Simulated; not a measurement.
# Where the states of V₃Si lie

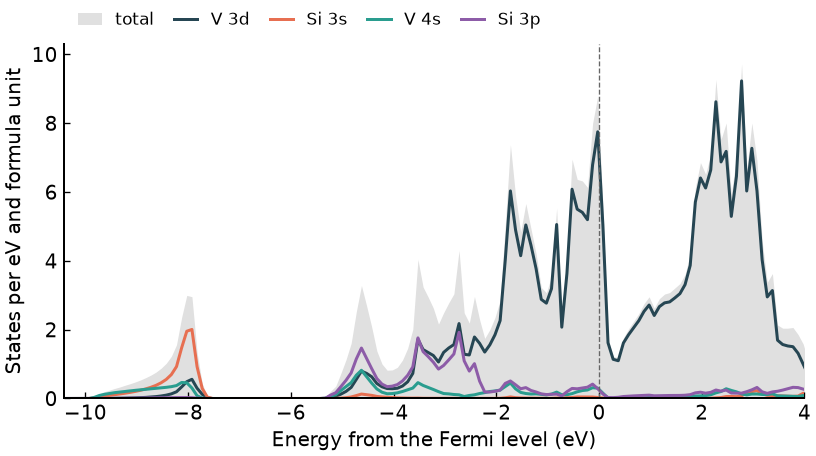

V₃Si in the cubic space group Pm3̄n, a = 4.732 Å. A PBE calculation by the program (a plane-wave cutoff of 420 eV and 8 × 8 × 8 k-points); the density of states was taken on 12 × 12 × 12 k-points. Zero is the Fermi level.

At the Fermi level lie 8.7 states per eV and formula unit, mainly V 3d (87 %). The Fermi level lies at a peak of the curve, which within 1.5 eV falls to 2.4 below and 1.2 above. Between −5.3 and 0 eV lie 4.1 filled V 3d states per atom, on average at −1.4 eV. From the Fermi level filled states run without a break down to −5.3 eV; the lowest 1 eV of this range is a mix of Si 3p (44 %), V 4s (25 %) and V 3d (24 %).

The run (SCF, bands and DOS, PBE, spin-polarised, V3Si, 8 atoms, k-mesh 8×8×8, cutoff 420 eV, dense mesh 12×12×12) took 29 s on 4 threads of Intel Xeon at 2.60GHz (Ice Lake), shared host.
